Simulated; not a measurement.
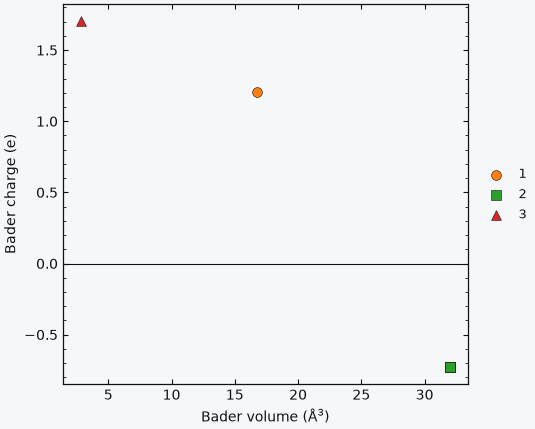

Bader charges of the atoms (positive: electrons lost), against the volumes of their basins.

System: BeFeCl$_{4}$ (sheet), 6 atoms in the cell; a = 6.34 Å, b = 6.34 Å, c = 23.86 Å, α = 90.00°, β = 90.00°, γ = 90.00°.

Method: DFT PBE, scalar-relativistic, plane waves, PAW, spin-polarised, 6×6×1 k mesh, 420 eV cutoff.

Which number is which element?

1 is Fe; 2 is Cl; 3 is Be. The Bader charges are Be +1.70 e, Fe +1.20 e and Cl −0.73 e.

The structure is an invented one, so it need not be a known or stable phase.

The run behind this (6 atoms in its input, 3 SCF iterations) took 7.4 min on one thread of Intel Xeon at 2.7 GHz, with a peak memory of 1.9 GiB. The host was shared, so the time is rough. The program was a development build.
